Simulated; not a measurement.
**Field-gradient calculation, with input and output: Fe2Ge**

- system: Fe2Ge (P6₃/mmc, 6 atoms in the cell)
- method: DFT r2SCAN, scalar-relativistic, plane waves, PAW, spin-polarised

The structure derives from a Materials Project entry. Figures and captions count atoms from 1; the log counts them from 0 in places.

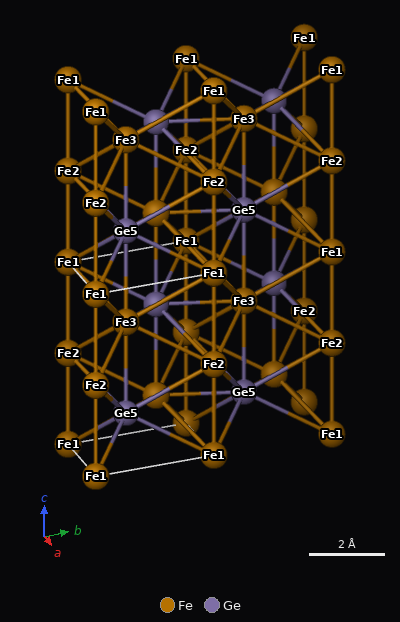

The structure as given in the input (ball-and-stick view of the cell of the calculation, repeated 1 × 2 × 2, seen slightly off an axis; atoms are numbered from 1 in the order of the input). Near neighbours in the crystal (not all of them lie inside the picture): Fe has 8 Fe at 2.50 to 2.70 Å and 6 Ge at 2.70 Å; Fe has 6 Fe at 2.70 Å and 5 Ge at 2.40 to 2.50 Å; Ge has 11 Fe at 2.40 to 2.70 Å.

**Input**
```yaml
crystal:
  lattice:
    - [4.1499912717, 0.0, 0.0]
    - [-2.0749956359, 3.5939978667, 0.0]
    - [0.0, 0.0, 4.9970654583]
  atoms:
    - { symbol: Fe, position: [0.0, 0.0, 0.0], spin: 3.0 }
    - { symbol: Fe, position: [0.0, 0.0, 0.5], spin: 3.0 }
    - { symbol: Fe, position: [0.6666666667, 0.3333333333, 0.75], spin: 2.51 }
    - { symbol: Fe, position: [0.3333333333, 0.6666666667, 0.25], spin: 2.51 }
    - { symbol: Ge, position: [0.6666666667, 0.3333333333, 0.25] }
    - { symbol: Ge, position: [0.3333333333, 0.6666666667, 0.75] }
basis:
  ecutwfc: 500
  ecutrho_ratio: 4
kpoints:
  mp_grid: { grid: [12, 12, 8] }
hamiltonian:
  xc: r2scan
scf:
  occupations: { method: gaussian, width: 0.05 }
output:
  forces: true
  stress: true
  eigenvalues: true
  populations: true
  efg:
    contact_densities: true
    quadrupole_moments_barn: { Fe: 0.16, Ge: -0.196 }
magnetization:
  spin_polarized: true
checkpoint:
  read: start.run
  write: ck
  compress: false
  write_wavefunctions: false
  write_every: 100000
```

Run as:
```bash
dft run input.yaml --threads 4 --pin off --max-ram 10240MiB --backend cpu --events-out ev --progress --plain --runs-dir out
```

**Output**
```
Engine: dft, x86_64-unknown-linux-gnu
Pseudopotentials: kind: paw
Pseudopotential: Fe, paw, valence charge 16, recommended cutoff 500 eV (meta_gga), Fe.paw
Pseudopotential: Ge, paw, valence charge 14, recommended cutoff 500 eV (meta_gga), Ge.paw
Functional definition: r2SCAN
  parameter k0 = 0.174
  parameter k1 = 0.065
  parameter a1 = 4.9479
  exchange = r2scan_x(k0 = k0, k1 = k1, a1 = a1)
  correlation = r2scan_c
Crystal: 6 atoms, lattice volume = 74.532 Å³
Basis set: ecut = 500 eV, 1873 PW (Γ), exchange–correlation on 128×128×160 points (64 copies of the dense FFT grid, shifted against one another)
Bands: 62, of which v1, the nominal top of the filled ones, is band 46 counted from 1 (45 counted from 0)
Symmetry: 24 space group operations
Space group: P63/mmc (ITA 194), of the structure as read, at distance tolerance 4.2e-5 Å
Magnetic group: BNS 194.263 (UNI 1493), of the structure as read, at distance tolerance 4.2e-5 Å
k-points: 95 of 1152
Non-local potential: Fe, projectors of the file, l = 0: 3, l = 1: 2, l = 2: 3, l = 3: 1
Non-local potential: Ge, projectors of the file, l = 0: 2, l = 1: 2, l = 2: 3, l = 3: 1
PAW form: soft (Blöchl's): semilocal exchange-correlation on the pseudo side does not see the compensation charge
PAW frozen core: Fe, regenerated for the run's functional (the file was generated under x = pbe(κ = 0.804, μ = 0.2195149727645171), c = pbe(β = 0.06672455060314922))
PAW frozen core: Ge, regenerated for the run's functional (the file was generated under x = pbe(κ = 0.804, μ = 0.2195149727645171), c = pbe(β = 0.06672455060314922))
PAW one-centre angular grid: Fe, 590 points (default); XC on 160 Gauss nodes
PAW one-centre angular grid: Ge, 590 points (default); XC on 160 Gauss nodes
Initial density: read from a saved state, or passed on in memory by an earlier SCF of this step, an earlier step, the calling program or the single point that the run made first
Stability of the state it starts from, as read at its close in the collinear treatment: not read, because the mixer in use, unlike msr1, does not test its closes by its own steps (another_mixer); its run was given moments
Starting moments: Σ|m| = 11.02 μB on 4 of 6 sites; this step starts from the density that it was given
Initial wavefunctions: pseudopotential atomic-orbital guess
Functional: x = r2scan, c = r2scan; τ floored in thin density (d = 2e-4 eV/Å³)
iter 1 solved again at ethr=4.72e-8 eV; its pass at ethr=3.10e-3 eV (dr2=4.34e-5 eV) is discarded
SCF iter   1: F=—  HF=-26548.950498 eV  |F-HF|=—  |Δ(HF+E_count)|=         —  Δρ=4.66e-7 (↑2.78e-7 ↓4.66e-7)  dr2=1.53e-10  dr2_τ=5.57e-12  dr2_m=5.60e-11  M=9.581 μB ∫|m|=10.764 μB  β_m=1.20  ethr=4.72e-8  ⟨swp⟩=3.3  Hψ=74232  notcnv=0
eigensolver tolerance schedule: the retry pair's looser diagonalisation over-reported the residual by 283227.55 of it (diagonalisation noise at an unbounded share of the residual, at the tolerance the schedule requests for it); recorded, not acted on — ethr = c·dr2/N_el stays at c = 1.0e-1
preconditioner: auto → Kerker (q_TF=auto, 2.826 Å⁻¹)  [metal: Δε(μ)=0.017 eV  Ē_g=16.084 eV  σ=0.050 eV  W_gap=0.19  n_scr=22 (ndim 8)  ℏωp=33.3 eV  f_vac=0.000  D(μ)=2.79/eV (n_scr^D=22)]
spin=Collinear: Kerker preconditioning applied to the charge; magnetization (m = ρ↑ − ρ↓) channel mixes plain (no charge-response kernel on spin).
SCF iter   2: F=-26548.950498 eV  HF=-26548.950498 eV  |F-HF|=2.91e-11  |Δ(HF+E_count)|=   3.70e-8  Δρ=3.71e-7 (↑2.78e-7 ↓3.71e-7)  dr2=9.60e-11  dr2_τ=6.35e-12  dr2_m=5.31e-11  M=9.581 μB ∫|m|=10.764 μB  ethr=1.00e-12  ⟨swp⟩=6.1  Hψ=47081  notcnv=0
SCF 1 converged in 2 iterations: F = -26548.950498 eV  dr2 = 9.60e-11
  greatest PAW one-centre occupation: 1.005 electrons in one spin orbital (limit 2), on the Fe atom at site 1 (counted from 0), in its partial waves of l = 1
this state was not tested for a lower state beside it, because the mixer in use, unlike msr1, does not test its closes by its own steps (another_mixer; see scf.mixing.algorithm and scf.lower_state_search)
SCF converged after 2 iterations
Magnetization: 9.5811 μB (50.7906 up, 41.2094 down)
Absolute magnetization: 10.7665 μB (∫|ρ↑−ρ↓|, with the PAW one-centre terms)
Spin contamination: 0.3326 ħ² per cell (⟨S²⟩ above its minimum at these occupations)
Per-site moments (μB) at R_I (Å): [(2.7279754460567482, 1.030644750774375), (2.7279754460567487, 1.030644750774375), (2.285136816897232, 0.9883494133529347), (2.2851368168972317, 0.9883494133529347), (-0.08910854465730048, 0.9883494133529347), (-0.08910854465730102, 0.9883494133529347)]
Free energy (F): -26548.950498 eV
Harris-Foulkes:  -26548.950498 eV  (|F-HF|=2.91e-11)
Internal energy: -26548.947015 eV  (E = F + TS)
E sigma→0 (E₀):  -26548.948757 eV
Entropy (-TS):   -0.003483 eV (-0.580 meV/atom)
Fermi energy:    17.766504 eV
--- Per-component energies (eV) ---
  E_band       = -1085.888622
  E_kinetic    = 1628.698923
  E_local      = -12359.450024  (includes V_loc(G=0)·N_el)
  E_nonlocal   = 1740.505079
  E_hartree    = 5303.867653
  E_xc         = -592.184261
  E_vxc        = -810.386750  (∫ρ·V_xc dr)
  E_paw        = -9591.277586  (= ΣΔE_a)
  E_vpaw       = -1949.362235  (= ΣTr[D̂ρ^β])
  E_aug_tail   = 0.001134  (compensation charges beyond the density's cutoff)
  E_vtau       = 56.369382  (kinetic-family band-sum trace: ∫τ·v_τ [+ j·A + Jᵃ·Aᵃ] dr)
  E_ewald      = -12675.778502
  E_core_change = -3.329431  (= ΣΔE_core)
  E_smearing   = -0.003483  (= −TS)
  E_closure    = -0.000000  (closes the sum)
  Σ components = -26548.950498   (vs F -26548.950498, Δ=0.00e0)
--- Forces (eV/Å), atoms counted from 1 ---
  atom   1  Fe     0.00000000     0.00000000     0.00000000
  atom   2  Fe     0.00000000     0.00000000     0.00000000
  atom   3  Fe     0.00000000     0.00000000     0.00000000
  atom   4  Fe    -0.00000000    -0.00000000     0.00000000
  atom   5  Ge     0.00000000     0.00000000     0.00000000
  atom   6  Ge    -0.00000000    -0.00000000     0.00000000
  max |Σ_I F_I| component: 8.41e-30 eV/Å
--- Stress (GPa, compression-positive) ---
       -0.039235       0.000000       0.000000
       -0.000000      -0.039235       0.000000
        0.000000       0.000000      -0.126877
  P = ⅓ Tr σ = -0.0684 GPa (-0.684 kbar)
--- PAW observables at the nuclei: V_zz in 10²¹ V/m², potentials from the cell's mean, atoms counted from 1 ---
  atom   1  Fe V_zz =    -4.909681   η = 0.0000   by run symmetry: allowed   C_q = -18.9945 MHz
            electrostatic potential = -3212.366123 V   contact ρ = 100467.677756 e/Å³   contact ρ_s (e/Å³): all electrons -3.308598, valence +3.820880
  atom   2  Fe V_zz =    -4.909681   η = 0.0000   by run symmetry: allowed   C_q = -18.9945 MHz
            electrostatic potential = -3212.366123 V   contact ρ = 100467.677756 e/Å³   contact ρ_s (e/Å³): all electrons -3.308598, valence +3.820880
  atom   3  Fe V_zz =    +3.890973   η = 0.0000   by run symmetry: allowed   C_q = +15.0533 MHz
            electrostatic potential = -3212.396439 V   contact ρ = 100470.632892 e/Å³   contact ρ_s (e/Å³): all electrons -0.363444, valence +5.371863
  atom   4  Fe V_zz =    +3.890973   η = 0.0000   by run symmetry: allowed   C_q = +15.0533 MHz
            electrostatic potential = -3212.396439 V   contact ρ = 100470.632892 e/Å³   contact ρ_s (e/Å³): all electrons -0.363444, valence +5.371863
  atom   5  Ge V_zz =    +3.975316   η = 0.0000   by run symmetry: allowed   C_q = -18.8401 MHz
            electrostatic potential = -4330.751007 V   contact ρ = 210056.590613 e/Å³   contact ρ_s (e/Å³): all electrons +0.048554, valence +0.161949
  atom   6  Ge V_zz =    +3.975316   η = 0.0000   by run symmetry: allowed   C_q = -18.8401 MHz
            electrostatic potential = -4330.751007 V   contact ρ = 210056.590613 e/Å³   contact ρ_s (e/Å³): all electrons +0.048554, valence +0.161949
--- Band table (eV; the first three rows and the last of 190) ---
  k-point 0 ↑: bands = ["-74.8460", "-74.8184", "-74.4407", "-74.4404", "-39.6249", "-39.6249", "-39.5947", "-39.5947", "-39.5348", "-39.3086", "-39.2729", "-39.2523", "-39.1293", "-39.1293", "-39.1198", "-39.1198", "-7.8096", "-7.8019", "-7.7734", "-7.7734", "-7.7555", "-7.7555", "-7.7544", "-7.7544", "-7.7420", "-7.7420", "4.5335", "8.5089", "11.3490", "11.7584", "11.7584", "13.0202", "13.1610", "13.1610", "13.2990", "13.2990", "13.5354", "13.5354", "14.8169", "14.8169", "14.9963", "14.9963", "15.0387", "15.2344", "15.2344", "15.9911", "15.9911", "16.2733", "17.1417", "19.4015", "19.7095", "19.7095", "20.0956", "20.0956", "20.3783", "21.5684", "22.1001", "22.1001", "26.2351", "26.2351", "27.0649", "27.4787"]
  k-point 1 ↑: bands = ["-74.8450", "-74.8194", "-74.4407", "-74.4404", "-39.6237", "-39.6237", "-39.5959", "-39.5959", "-39.5259", "-39.3159", "-39.2725", "-39.2546", "-39.1290", "-39.1290", "-39.1201", "-39.1201", "-7.8084", "-7.8013", "-7.7731", "-7.7731", "-7.7567", "-7.7567", "-7.7536", "-7.7536", "-7.7419", "-7.7419", "4.6314", "8.2209", "11.5205", "11.7833", "11.7833", "12.9419", "12.9419", "13.0736", "13.4688", "13.4688", "13.5397", "13.5397", "14.8574", "14.8574", "14.9666", "14.9982", "14.9982", "15.2464", "15.2464", "15.9610", "15.9610", "16.1215", "17.4666", "19.4681", "19.7546", "19.7546", "19.9123", "20.1958", "20.1958", "21.9515", "21.9515", "22.0668", "25.3057", "25.3057", "26.5782", "28.4806"]
  k-point 2 ↑: bands = ["-74.8420", "-74.8225", "-74.4406", "-74.4404", "-39.6205", "-39.6205", "-39.5992", "-39.5992", "-39.5006", "-39.3383", "-39.2714", "-39.2592", "-39.1279", "-39.1279", "-39.1211", "-39.1211", "-7.8055", "-7.8000", "-7.7719", "-7.7719", "-7.7596", "-7.7596", "-7.7513", "-7.7513", "-7.7420", "-7.7420", "4.9215", "7.5504", "11.8585", "11.8585", "11.9118", "12.6572", "12.6572", "13.1823", "13.5581", "13.5581", "13.6092", "13.6092", "14.7994", "14.9486", "14.9486", "15.0075", "15.0075", "15.2939", "15.2939", "15.7920", "15.8737", "15.8737", "18.0860", "19.2935", "19.8478", "19.8909", "19.8909", "20.4635", "20.4635", "21.6295", "21.6295", "22.7514", "24.0887", "24.0887", "25.7960", "27.4103"]
  k-point 94 ↓: bands = ["-71.0516", "-71.0516", "-70.6633", "-70.6633", "-35.8360", "-35.8360", "-35.8215", "-35.8215", "-35.8102", "-35.8102", "-35.4499", "-35.4499", "-35.4344", "-35.4344", "-35.3968", "-35.3968", "-7.8112", "-7.8112", "-7.7864", "-7.7864", "-7.7817", "-7.7817", "-7.7732", "-7.7732", "-7.7721", "-7.7721", "7.5455", "7.5455", "10.9663", "10.9663", "11.8988", "11.8988", "14.9975", "14.9975", "16.2063", "16.2063", "16.2968", "16.2968", "16.9292", "16.9292", "17.3581", "17.3581", "18.5864", "18.5864", "18.6459", "18.6459", "18.7559", "18.7559", "19.1976", "19.1976", "19.8130", "19.8130", "24.1921", "24.1921", "24.5590", "24.5590", "26.2795", "26.2795", "27.0643", "27.0643", "28.2439", "28.2439"]
--- Löwdin populations: 6 sites ---
  site symbol       q [e]    m [muB]
     0     Fe     15.4248     2.7456
     1     Fe     15.4248     2.7456
     2     Fe     15.5416     2.3142
     3     Fe     15.5416     2.3142
     4     Ge     14.6904    -0.1844
     5     Ge     14.6904    -0.1844
  spilling = 0.007461 (of n_electrons = 92.000000)
```

**File populations.tsv**
```
# site	symbol	l	j	q_up	q_dn
# orbitals = lowdin
# n_electrons = 92.000000
# spilling = 0.007461
0	Fe	0_3S	-	0.991168	0.991833
0	Fe	0_4S	-	0.295233	0.314840
0	Fe	1_3P	-	2.998328	2.998066
0	Fe	2_3D	-	4.800491	2.034833
1	Fe	0_3S	-	0.991168	0.991833
1	Fe	0_4S	-	0.295233	0.314840
1	Fe	1_3P	-	2.998328	2.998066
1	Fe	2_3D	-	4.800491	2.034833
2	Fe	0_3S	-	0.986995	0.987880
2	Fe	0_4S	-	0.292545	0.273786
2	Fe	1_3P	-	2.996396	2.996383
2	Fe	2_3D	-	4.651962	2.355615
3	Fe	0_3S	-	0.986995	0.987880
3	Fe	0_4S	-	0.292545	0.273786
3	Fe	1_3P	-	2.996396	2.996383
3	Fe	2_3D	-	4.651962	2.355615
4	Ge	0_4S	-	0.731162	0.720839
4	Ge	1_4P	-	1.522925	1.718751
4	Ge	2_3D	-	4.998912	4.997831
5	Ge	0_4S	-	0.731162	0.720839
5	Ge	1_4P	-	1.522925	1.718751
5	Ge	2_3D	-	4.998912	4.997831
```

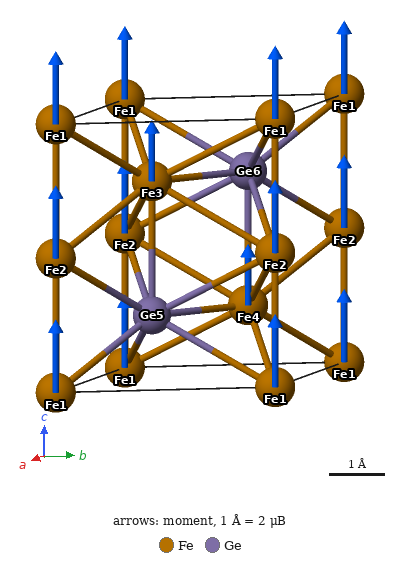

Magnetic moments of the sites as blue arrows (ball-and-stick view of the cell of the calculation, seen slightly off an axis; atoms are numbered from 1 in the order of the input); small moments hardly show. The run is collinear, so the axis drawn is arbitrary. Site moments: Fe1, Fe2 (2.73 μB); Fe3, Fe4 (2.29 μB); Ge5, Ge6 (−0.09 μB). They are counted near the atoms and needn't add up to the moment of the cell.

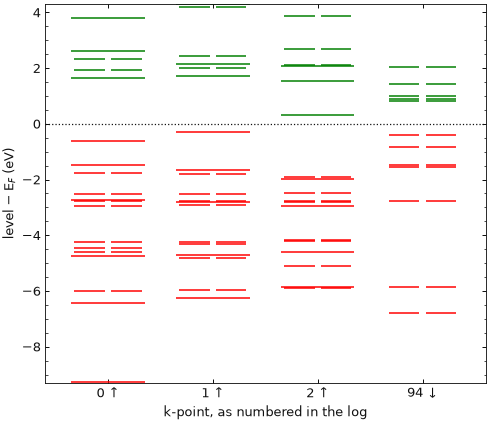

Kohn–Sham levels near the Fermi level (dotted) at the few k-points that the log prints; levels within 0.02 eV of each other stand side by side. The system is metallic on the full mesh.

**Results in brief**

```tsv
quantity	value
outcome	converged
space group (tolerance 0.01 Å)	P6₃/mmc (194)
electrons treated	92
free energy	−26548.9505 eV
Fermi energy	17.767 eV
gap on the k-point mesh	none (metallic)
net moment of the cell	9.58 μB
integrated absolute moment	10.77 μB
pressure	−0.07 GPa
field gradient V_zz (10²¹ V/m²)	Fe −4.91, Fe −4.91, Fe 3.89, Fe 3.89, Ge 3.98, Ge 3.98
largest force (length of the vector)	under 0.001 eV/Å
hardware	4 threads of Intel Xeon (Sapphire Rapids), 64 GiB of memory available, shared host
wall time	19 s (CPU time 69 s)
peak memory	1.2 GiB
```

The program warns: the state was not tested for a lower one.
